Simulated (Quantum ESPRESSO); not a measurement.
**GaP (F-43m): converging a phonon run**

Which settings are enough for the phonons of GaP (F-43m)?

Program: Quantum ESPRESSO 7.5. Level of theory: DFT LDA, scalar-relativistic, plane waves, PseudoDojo norm-conserving pseudopotentials. Results are calculated unless marked as measured.

**What experiment says.**

For GaP, zinc blende (literature value (Ref. 21), 300 K), “Temperature dependence of the optical phonon reflection band in GaP” (2021, arxiv:2105.06662) quotes earlier work: Raman mode (TO at Gamma) 367.3 cm⁻¹; infrared mode (TO at Gamma) 366.3 ± 0.3 cm⁻¹.

## Step 1: The starting structure

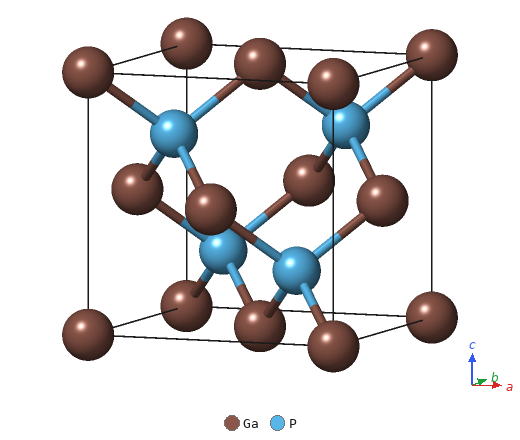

The cell as given, slightly off an axis (gallium brown, phosphorus blue). This picture shows the conventional cell, with its axes. Bonds to atoms that aren't drawn are left out. Some periodic images of atoms are drawn too.

## Step 2: A first look

A cheap run with smearing and empty bands tells whether the crystal has a gap, which decides between fixed occupations and smearing later on.

Input file probe.in:

```
&CONTROL
  calculation = 'scf'
  prefix      = 'x'
  outdir      = './tmp'
  pseudo_dir  = './pseudo'
  tprnfor     = .true.
  tstress     = .true.
  verbosity   = 'high'
/
&SYSTEM
  ibrav       = 2
  celldm(1)   = 10.29995224
  nat         = 2
  ntyp        = 2
  ecutwfc     = 88.0
  occupations = 'smearing'
  smearing    = 'gaussian'
  degauss     = 0.01
/
&ELECTRONS
  conv_thr         = 1.0d-07
  mixing_beta      = 0.7
  electron_maxstep = 100
/
ATOMIC_SPECIES
 Ga     69.7230  Ga.upf
 P      30.9738  P.upf
ATOMIC_POSITIONS crystal
 Ga     0.000000000   0.000000000   0.000000000
 P      0.250000000   0.250000000   0.250000000
K_POINTS automatic
 6 6 6 0 0 0
```

Launch:

```bash
$ OMP_NUM_THREADS=1 mpirun -n 4 pw.x -nk 4 -in probe.in > probe.out
```

Log:

```text
[banners, grids, parts of the stress and lines that vanish by symmetry left out]
Program PWSCF v.7.5
     bravais-lattice index     =            2
     lattice parameter (alat)  =      10.3000  a.u.
[...]
kinetic-energy cutoff     =      88.0000  Ry
     charge density cutoff     =     352.0000  Ry
     scf convergence threshold =      1.0E-07
[...]
Exchange-correlation= SLA  PW   NOGX NOGC
                           (   1   4   0   0   0   0   0)
[...]
24 Sym. Ops. (no inversion) found
[...]
(     0          1          0      )
                  (     0          0          1      )
[...]
(  0.0000000  1.0000000  0.0000000 )
                  (  0.0000000  0.0000000  1.0000000 )
[...]
(     1          0         -1      )
                  (     0          0         -1      )
[...]
(  0.0000000  1.0000000  0.0000000 )
[...]
(    -1          0          1      )
                  (    -1          0          0      )
[...]
(  0.0000000  0.0000000  1.0000000 )
                  (  0.0000000 -1.0000000  0.0000000 )
[...]
number of k points=    16  Gaussian smearing, width (Ry)=  0.0100
[...]
End of self-consistent calculation
[...]
the Fermi energy is     8.2342 ev
!    total energy              =    -166.69661172 Ry
[...]
convergence has been achieved in   6 iterations
[...]
atom    1 type  1   force =     0.00000000    0.00000000    0.00000000
     atom    2 type  2   force =     0.00000000    0.00000000    0.00000000
[...]
Total force =     0.000000     Total SCF correction =     0.000000
[...]
total   stress  (Ry/bohr**3)                   (kbar)     P=      -28.89
[...]
XML data file, charge density, pseudopotentials, collected wavefunctions

   JOB DONE.
```

Elapsed: 3.8 s, on 4 MPI ranks of Arm Neoverse V1, shared host; 15 s of CPU time.

Numbers from this step:

| Quantity | Value |
| --- | --- |
| volume per atom | 20.24 Å³ |
| pressure | -2.889 GPa |
| gap on the k-mesh | 1.498 eV |

A gap of 1.5 eV opens on this mesh, so the crystal is taken as an insulator; the start stands at -2.9 GPa.

## Step 3: Relaxing the cell and atoms

The relaxation runs at a cutoff a fifth above that of the response, since stress converges more slowly with the basis than frequencies do. Forces and stress are brought to rest with tight thresholds.

Input file relax.in:

```
&CONTROL
  calculation   = 'vc-relax'
  prefix        = 'x'
  outdir        = './tmp'
  pseudo_dir    = './pseudo'
  tprnfor       = .true.
  tstress       = .true.
  forc_conv_thr = 2.0d-05
  etot_conv_thr = 1.0d-07
  nstep         = 40
/
&SYSTEM
  ibrav       = 2
  celldm(1)   = 10.29995224
  nat         = 2
  ntyp        = 2
  ecutwfc     = 106
  occupations = 'fixed'
  nbnd        = 11
/
&ELECTRONS
  conv_thr         = 1.0d-11
  mixing_beta      = 0.7
  electron_maxstep = 100
/
&IONS
/
&CELL
  press_conv_thr = 0.2
/
ATOMIC_SPECIES
 Ga     69.7230  Ga.upf
 P      30.9738  P.upf
ATOMIC_POSITIONS crystal
 Ga     0.000000000   0.000000000   0.000000000
 P      0.250000000   0.250000000   0.250000000
K_POINTS automatic
 8 8 8 0 0 0
```

Launch:

```bash
$ OMP_NUM_THREADS=1 mpirun -n 4 pw.x -nk 4 -in relax.in > relax.out
```

Log:

```text
[banners, grids, parts of the stress and lines that vanish by symmetry left out]
[banner, memory and clock lines left out]
Program PWSCF v.7.5

[...]
kinetic-energy cutoff     =     106.0000  Ry
     charge density cutoff     =     424.0000  Ry
     scf convergence threshold =      1.0E-11
[...]
energy convergence thresh.=      1.0E-07
     force convergence thresh. =      2.0E-05
     press convergence thresh. =      2.0E-01
     Exchange-correlation= SLA  PW   NOGX NOGC
                           (   1   4   0   0   0   0   0)
[...]
24 Sym. Ops. (no inversion) found
[...]
number of k points=    29
[...]
End of self-consistent calculation
[...]
highest occupied, lowest unoccupied level (ev):     7.3597    8.8594
!    total energy              =    -166.69776869 Ry
[...]
convergence has been achieved in  10 iterations
[...]
atom    1 type  1   force =     0.00000000    0.00000000    0.00000000
     atom    2 type  2   force =     0.00000000    0.00000000    0.00000000
     Total force =     0.000000     Total SCF correction =     0.000000
[...]
total   stress  (Ry/bohr**3)                   (kbar)     P=      -29.15
[...]
number of bfgs steps    =   0
[...]
CELL_PARAMETERS (alat= 10.29995224)
[...]
ATOMIC_POSITIONS (crystal)
Ga               0.0000000000        0.0000000000        0.0000000000
P                0.2500000000        0.2500000000        0.2500000000
[...]
New effective cutoffs (rho, wfc):  428.08  107.04
[...]
End of self-consistent calculation
[...]
highest occupied, lowest unoccupied level (ev):     7.5563    9.0339
!    total energy              =    -166.69840898 Ry
[...]
convergence has been achieved in   7 iterations
[...]
atom    1 type  1   force =     0.00000000    0.00000000   -0.00000000
     atom    2 type  2   force =    -0.00000000   -0.00000000    0.00000000
     Total force =     0.000000     Total SCF correction =     0.000000
[...]
total   stress  (Ry/bohr**3)                   (kbar)     P=      -17.31
[...]
number of bfgs steps    =   1
[...]
CELL_PARAMETERS (alat= 10.29995224)
[...]
ATOMIC_POSITIONS (crystal)
Ga              -0.0000000000        0.0000000000        0.0000000000
P                0.2500000000        0.2500000000        0.2500000000
[...]
New effective cutoffs (rho, wfc):  434.23  108.58
[...]
End of self-consistent calculation
[...]
highest occupied, lowest unoccupied level (ev):     7.8439    9.2789
!    total energy              =    -166.69872862 Ry
[...]
convergence has been achieved in   9 iterations
[...]
atom    1 type  1   force =    -0.00000000   -0.00000000    0.00000000
     atom    2 type  2   force =     0.00000000    0.00000000    0.00000000
     Total force =     0.000000     Total SCF correction =     0.000000
[...]
total   stress  (Ry/bohr**3)                   (kbar)     P=        1.16
[...]
number of bfgs steps    =   2
[...]
CELL_PARAMETERS (alat= 10.29995224)
[...]
ATOMIC_POSITIONS (crystal)
[...]
New effective cutoffs (rho, wfc):  433.84  108.48
[...]
End of self-consistent calculation
[...]
highest occupied, lowest unoccupied level (ev):     7.8259    9.2636
!    total energy              =    -166.69872995 Ry
[...]
convergence has been achieved in   7 iterations
[...]
atom    1 type  1   force =    -0.00000000    0.00000000   -0.00000000
     atom    2 type  2   force =    -0.00000000    0.00000000   -0.00000000
     Total force =     0.000000     Total SCF correction =     0.000000
[...]
total   stress  (Ry/bohr**3)                   (kbar)     P=       -0.04
[...]
number of bfgs steps    =   3
[...]
small trust_radius: resetting bfgs history
[...]
CELL_PARAMETERS (alat= 10.29995224)
[...]
ATOMIC_POSITIONS (crystal)
[...]
New effective cutoffs (rho, wfc):  433.85  108.49
[...]
End of self-consistent calculation
[...]
highest occupied, lowest unoccupied level (ev):     7.8262    9.2638
!    total energy              =    -166.69872995 Ry
[...]
convergence has been achieved in   4 iterations
[...]
atom    1 type  1   force =    -0.00000000   -0.00000000   -0.00000000
     atom    2 type  2   force =     0.00000000    0.00000000    0.00000000
     Total force =     0.000000     Total SCF correction =     0.000000
[...]
total   stress  (Ry/bohr**3)                   (kbar)     P=       -0.02
[...]
bfgs converged in   5 scf cycles and   4 bfgs steps
[...]
End of BFGS Geometry Optimization
     Final enthalpy           =    -166.6987299484 Ry
     File ./tmp/x.bfgs deleted, as requested
[...]
CELL_PARAMETERS (alat= 10.29995224)
[...]
ATOMIC_POSITIONS (crystal)
Ga              -0.0000000000        0.0000000000        0.0000000000
P                0.2500000000        0.2500000000        0.2500000000
[...]
Final scf calculation at the relaxed structure.
[...]
kinetic-energy cutoff     =     106.0000  Ry
     charge density cutoff     =     424.0000  Ry
     scf convergence threshold =      1.0E-13
[...]
press convergence thresh. =      2.0E-01
     Exchange-correlation= SLA  PW   NOGX NOGC
                           (   1   4   0   0   0   0   0)
[...]
24 Sym. Ops. (no inversion) found
[...]
number of k points=    29
[...]
End of self-consistent calculation
[...]
highest occupied, lowest unoccupied level (ev):     7.8262    9.2638
!    total energy              =    -166.69872460 Ry
[...]
convergence has been achieved in  12 iterations
[...]
atom    1 type  1   force =     0.00000000   -0.00000000    0.00000000
     atom    2 type  2   force =    -0.00000000   -0.00000000    0.00000000
     Total force =     0.000000     Total SCF correction =     0.000000
[...]
total   stress  (Ry/bohr**3)                   (kbar)     P=       -0.00
[...]
XML data file, charge density, pseudopotentials, collected wavefunctions
```

The job ended after 45 s (4 MPI ranks; 3 min of CPU time).

The steps of the relaxation:

```csv
step,energy less that of the first step (eV),largest force (eV/Å),pressure (GPa),volume (Å³)
1,0.0000,0.0000,-2.92,40.48
2,-0.0087,0.0000,-1.73,39.88
3,-0.0131,0.0000,0.12,39.04
4,-0.0131,0.0000,0.00,39.09
5,-0.0131,0.0000,0.00,39.09
6,-0.0130,0.0000,0.00,39.09
```

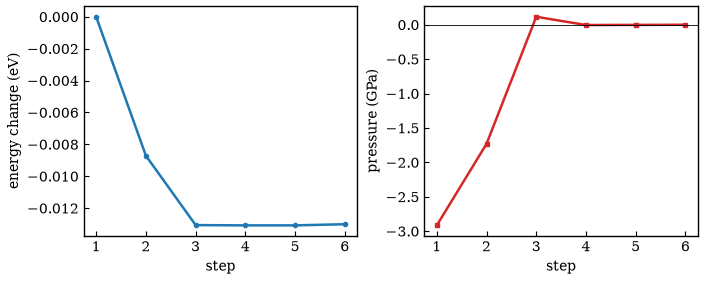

Energy and pressure along the relaxation.

```csv
"conventional cell, symmetrised",before,after,change
a (Å),5.451,5.387,-1.2 %
b (Å),5.451,5.387,-1.2 %
c (Å),5.451,5.387,-1.2 %
volume (Å³/atom),20.24,19.54,-3.4 %
```

Final coordinates:

```
CELL_PARAMETERS angstrom
-2.69366 0.00000 2.69366
0.00000 2.69366 2.69366
-2.69366 2.69366 0.00000
ATOMIC_POSITIONS crystal
Ga 0.00000 0.00000 0.00000
P 0.25000 0.25000 0.25000
```

The last row of the table of steps is pw.x's closing run on a basis chosen anew for the final cell, so its energy can jump.

Numbers from this step:

| Item | Value |
| --- | --- |
| volume per atom | 19.54 Å³ |
| pressure | 0 GPa |
| gap on the k-mesh | 1.438 eV |

The volume changes by -3.4 % from the cell with which this run began.

## Step 4: Ground state

Perturbation theory inherits every error of the wavefunctions, so the threshold is set near the limit of the arithmetic. With a gap, occupations are fixed, which also allows the response to an electric field.

Input file scf.in:

```
&CONTROL
  calculation = 'scf'
  prefix      = 'x'
  outdir      = './tmp'
  pseudo_dir  = './pseudo'
  tprnfor     = .true.
  tstress     = .true.
/
&SYSTEM
  ibrav       = 2
  celldm(1)   = 10.18056104
  nat         = 2
  ntyp        = 2
  ecutwfc     = 88.0
  occupations = 'fixed'
  nbnd        = 11
/
&ELECTRONS
  conv_thr         = 1.0d-12
  mixing_beta      = 0.7
  electron_maxstep = 100
/
ATOMIC_SPECIES
 Ga     69.7230  Ga.upf
 P      30.9738  P.upf
ATOMIC_POSITIONS crystal
 Ga     0.000000000   0.000000000   0.000000000
 P      0.250000000   0.250000000   0.250000000
K_POINTS automatic
 8 8 8 0 0 0
```

Launch:

```bash
$ OMP_NUM_THREADS=1 mpirun -n 4 pw.x -nk 4 -in scf.in > scf.out
```

Log:

```text
[banners, grids, parts of the stress and lines that vanish by symmetry left out]
[banner, memory and clock lines left out]
Program PWSCF v.7.5

[...]
kinetic-energy cutoff     =      88.0000  Ry
     charge density cutoff     =     352.0000  Ry
     scf convergence threshold =      1.0E-12
[...]
Exchange-correlation= SLA  PW   NOGX NOGC
                           (   1   4   0   0   0   0   0)
[...]
24 Sym. Ops. (no inversion) found
[...]
number of k points=    29
[...]
End of self-consistent calculation
[...]
highest occupied, lowest unoccupied level (ev):     7.8262    9.2638
!    total energy              =    -166.69869906 Ry
[...]
convergence has been achieved in  11 iterations
[...]
atom    1 type  1   force =     0.00000000    0.00000000    0.00000000
     atom    2 type  2   force =     0.00000000    0.00000000    0.00000000
     Total force =     0.000000     Total SCF correction =     0.000000
[...]
total   stress  (Ry/bohr**3)                   (kbar)     P=        0.01
[...]
XML data file, charge density, pseudopotentials, collected wavefunctions
```

Run time: 9.1 s. Hardware: 4 MPI ranks; 36 s of CPU time.

This step gave:

| Property | Result |
| --- | --- |
| pressure | 0.001 GPa |

The cell stands at 0.001 GPa, close enough for phonons.

(Continued in part 2 of 4.)

[Host names and launcher messages were left out of these logs when they were recorded.]

[Logs are printed without paths, hosts, clocks, repeated set-up lines and the standing remarks that a program may print on its own settings, such as how far it seeks lower states.]

[Hosts, paths, dates, database ids (printed as entryN), source tags and the programs' standing remarks are cut or masked in the printed files.]
